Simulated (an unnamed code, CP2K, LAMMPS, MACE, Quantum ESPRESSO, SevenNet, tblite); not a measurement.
# Bulk modulus of glassy 81SiO2-7Na2O-7CaO-4ZnO (mol %) (78 atoms) across programs

How stiff is glassy 81SiO2-7Na2O-7CaO-4ZnO (mol %) (78 atoms) under an even change of volume, and do other programs and learned potentials give the same pressure and slope as plane waves?

Results are calculated, not measured.

## 1. Set-up

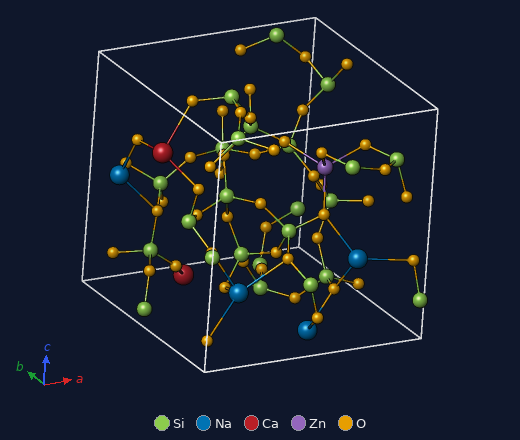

The cell (silicon green, sodium blue, calcium red, zinc purple, oxygen orange). Some periodic images of atoms are drawn too.

The cell holds 78 atoms (22 Si, 4 Na, 2 Ca, 1 Zn and 49 O), with edges of 10.25, 10.25 and 10.25 Å. Recipe: 78 atoms (22 Si, 4 Na, 2 Ca, 1 Zn, 49 O) placed at random at 2.4 g/cm³, melted at 4000 K for 10 ps at fixed volume with the Morse and Coulomb pair potential with partial charges (Pedone, Malavasi, Menziani, Cormack and Segre, J. Phys. Chem. B 110, 11780 (2006)). Quenched from 4000 K to 300 K at 1000 K/ps and fixed volume, held 10 ps at zero pressure. Then the atoms were relaxed with SevenNet 0 in the fixed cell.

Bonds by pair of elements; cutoffs follow the first minimum of g(r), held within bounds set by covalent radii, and pairs that aren't listed don't count as bonded:

```tsv
pair A-B	cutoff (Å)	bonds	mean length (Å)	spread (Å)	shortest (Å)	B about A	A about B
O-Si	2.12	88	1.64	0.032	1.56	1.80	4
O-Na	2.71	16	2.37	0.162	2.09	0.327	4
O-Ca	2.83	8	2.31	0.157	2.11	0.163	4
O-Zn	2.43	4	2.02	0.084	1.95	0.082	4
```

The cutoffs for O-Na and O-Ca fall short of the minimum of g(r), so counts run low and odd coordinations can be artefacts.

## 2. The reference input

Quantum ESPRESSO 7.5: Kohn-Sham DFT, PBE, SSSP efficiency 1.3.0 pseudopotentials, plane waves. Its input, pw.in, for the unchanged cell:

```
&control
  calculation = 'scf'
  pseudo_dir = './pseudo'
  outdir = './tmp'
  disk_io = 'none'
  tprnfor = .true.
  tstress = .true.
/
&system
  ibrav = 0
  nat = 78
  ntyp = 5
  ecutwfc = 60
  ecutrho = 480
  nosym = .true.
  occupations = 'smearing'
  smearing = 'fd'
  degauss = 0.003675
/
&electrons
  conv_thr = 3.9e-07
  electron_maxstep = 100
  mixing_beta = 0.4
  mixing_mode = 'plain'
  diagonalization = 'david'
/
ATOMIC_SPECIES
Si 28.085 Si.upf
Na 22.990 Na.upf
Ca 40.078 Ca.upf
Zn 65.380 Zn.upf
O 15.999 O.upf
CELL_PARAMETERS angstrom
10.24603 0.00000 0.00000
0.00000 10.24603 0.00000
0.00000 0.00000 10.24603
ATOMIC_POSITIONS crystal
Si 0.48117 0.02406 0.30085
Si 0.28154 0.41193 0.99468
Si 0.86057 0.54928 0.40333
Si 0.98194 0.00024 0.16969
[... 72 atom lines left out ...]
O 0.69423 0.76747 0.04180
O 0.60242 0.73256 0.57066
K_POINTS gamma
```

```console
$ OMP_NUM_THREADS=1 mpirun -np 2 pw.x -in pw.in > output.txt
```

Elapsed: 4.2 min, on 2 MPI ranks of Arm Neoverse V2, shared host; peak memory 3.3 GiB; 8.5 min of CPU time.

It converged with an r.m.s. force component of 0.045 eV/Å and a pressure of 1.1 GPa.

## 3. Levels of theory

Every level solves the same cells as single points. CPU time is summed over a level's finished runs, on a host shared with the other runs, so it is rough; the force column is the median over cells of the r.m.s. difference of force components from the reference.

```
                level                        basis or training data  k-points  runs finished  CPU time  peak memory (GiB)  force difference (meV/Å)
              QE, PBE       plane waves, SSSP efficiency, 60/480 Ry         Γ         3 of 3    26 min                3.3                 reference
CP2K double zeta, LDA  DZVP-MOLOPT-SR, GTH-PADE potentials, 1200 Ry         Γ         3 of 3         -                  -                       223
      tblite GFN1-xTB    tight binding with its own dispersion term         Γ         3 of 3         -                  -                       464
   MACE MP-0b3 medium            trained on PBE(+U) plane-wave data         -         3 of 3         -                  -                        50
           SevenNet 0            trained on PBE(+U) plane-wave data         -         3 of 3         -                  -                        44
```

The reference's own r.m.s. force component runs from 45 to 47 meV/Å over these cells. SevenNet 0 relaxed the atoms, so in the cells that it relaxed its own forces are small, and its entry isn't an independent test there.

## 4. Pressure against volume

The cell is scaled evenly, and at each volume SevenNet 0 relaxes the atoms again before the single points. The unchanged volume is 13.790 Å³ an atom. Pressures in GPa:

```tsv
level	-3 %	0	+3 %
QE, PBE	2.84	1.13	-0.32
CP2K double zeta, LDA	-4.38	-5.71	-6.80
tblite GFN1-xTB	5.70	4.05	2.65
MACE MP-0b3 medium	2.70	1.07	-0.31
SevenNet 0	2.53	0.88	-0.52
```

Energy less that of the unchanged cell at the same level, in meV an atom:

```tsv
level	-3 %	+3 %
QE, PBE	5.11	-1.20
CP2K double zeta, LDA	-5.59	8.45
tblite GFN1-xTB	16.50	-12.78
MACE MP-0b3 medium	4.57	-0.86
SevenNet 0	4.35	-0.55
```

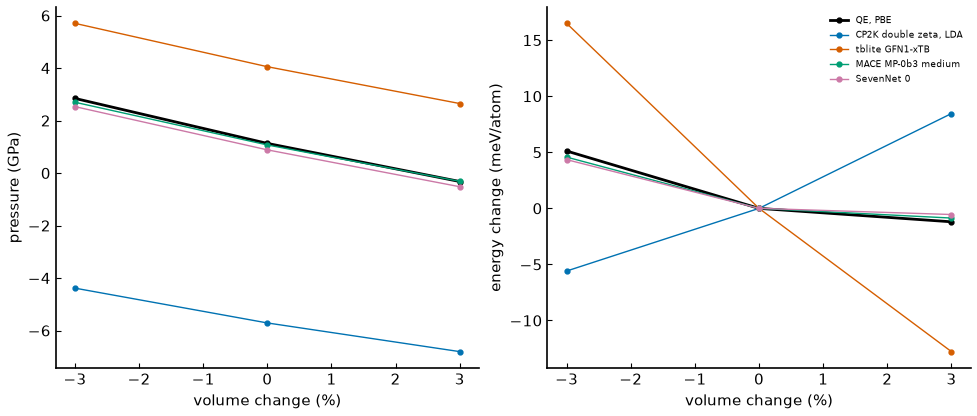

Pressure and energy against volume, by level.

## 5. Moduli

From the three volumes nearest the unchanged one: B from the slope of pressure against ln V and from the curvature of the energy, the pressure that the slope of the energy implies, and the volume change at which the printed pressure crosses zero (a dash if it doesn't within the range).

```tsv
level	B from pressures (GPa)	B from energies (GPa)	printed pressure (GPa)	pressure from energies (GPa)	zero pressure at (%)
QE, PBE	52.8	50.6	1.13	1.22	+2.3
CP2K double zeta, LDA	40.3	37.0	-5.71	-2.72	-
tblite GFN1-xTB	50.9	48.1	4.05	5.67	-
MACE MP-0b3 medium	50.2	47.8	1.07	1.05	+2.3
SevenNet 0	50.9	49.0	0.88	0.95	+1.9
```

As a check by hand on the reference: from -3 to +3 % the pressure falls by 3.17 GPa while ln V grows by 0.0600, a ratio of 52.8 GPa.

Gap between the highest filled and the lowest empty level on the runs' k-points, in eV:

```tsv
level	-3 %	0	+3 %
QE, PBE	3.28	3.13	2.98
CP2K double zeta, LDA	3.08	2.93	2.77
```

## 6. What came out

The plane-wave reference (PBE) gives a bulk modulus of 52.8 GPa from its pressures, at a volume where its pressure is 1.13 GPa; that pressure crosses zero at +2.3 %. Other functionals: CP2K double zeta, LDA 40.3 GPa (-24 %); its pressure lies -6.84 GPa from the reference's. Learned potentials: MACE MP-0b3 medium 50.2 GPa (-5 %) and SevenNet 0 50.9 GPa (-4 %); their pressures lie -0.25 to -0.06 GPa from the reference's.

Tight binding: tblite GFN1-xTB 50.9 GPa (-4 %); its pressure lies +2.92 GPa from the reference's. The moduli are read at one volume but at unlike pressures, and a cell under tension is as a rule softer than one under compression. Moduli from the energies run from 37 to 51 GPa, within 10 % of those from pressures. Printed pressure and the slope of the energy part noticeably for CP2K double zeta, LDA and tblite GFN1-xTB; the atoms move along a path that isn't these levels' own, so their forces do work along it, and an error in the stress can't be told from that. The reference's gap falls as the cell grows, from 3.28 eV at -3 % to 2.98 eV at +3 %.

Caveats: The atoms follow SevenNet 0, not each level's own minimum, so these moduli only approach relaxed ones and hang on that choice. Three points at finite strain give rough moduli, at the given volume rather than at zero pressure. Pressures at a fixed plane-wave cutoff or in a small atom-centred basis hold some basis error. The quench rate of 1000 K/ps is many orders above laboratory rates, so the cell is likely richer in defects and strain than a real sample. The reference samples only Γ, in a cell whose shortest periodic width is 10 Å. The reference isn't exact: its cutoffs and mesh weren't converged further here. Where levels are smeared, the DFT runs use Fermi–Dirac occupations at 580 K (0.05 eV), and energies are free energies.

[Logs are printed without paths, hosts, clocks, repeated set-up lines and the standing remarks that a program may print on its own settings, such as how far it seeks lower states.]

[Hosts, paths, dates, database ids (printed as entryN), source tags and the programs' standing remarks are cut or masked in the printed files.]
